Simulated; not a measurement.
# Structure of TaSe₂

TaSe₂, hexagonal, space group P6₃mc (No. 186), a = 3.471 Å and c = 28.546 Å. This is the relaxed structure, by PBE.

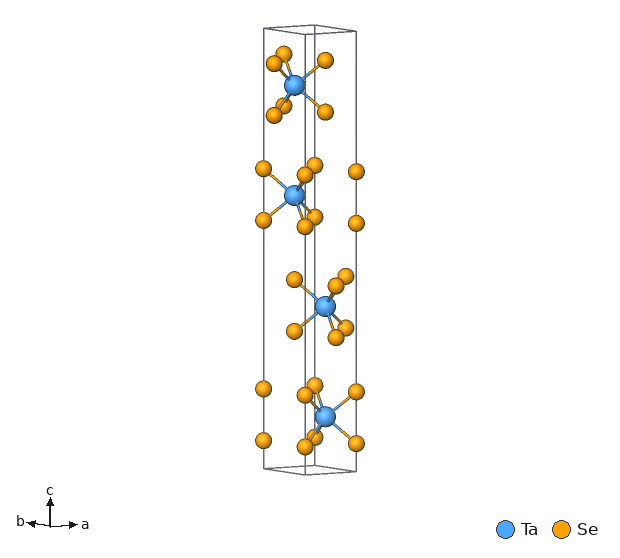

The frame is the conventional cell. Atoms beyond the cell are drawn where they complete the neighbours of those inside.

Each Ta has six Se neighbours, 2.61 Å away, at the corners of a trigonal prism. The TaSe₆ trigonal prisms share edges with one another. Each Se is bound to three Ta. The bonds drawn link the atoms into layers; none run from one layer to the next.

The conventional cell holds 4 formula units in 297.9 Å³, which makes a density of 7.56 g/cm³. This is not the usual form of TaSe₂, which has the space group P6₃/mmc.

Measured cost: 7.6 min on 4 threads of Arm Neoverse V1, shared host (cell relaxation, PBE, TaSe2, 12 atoms, k-mesh 12×12×2, cutoff 420 eV).
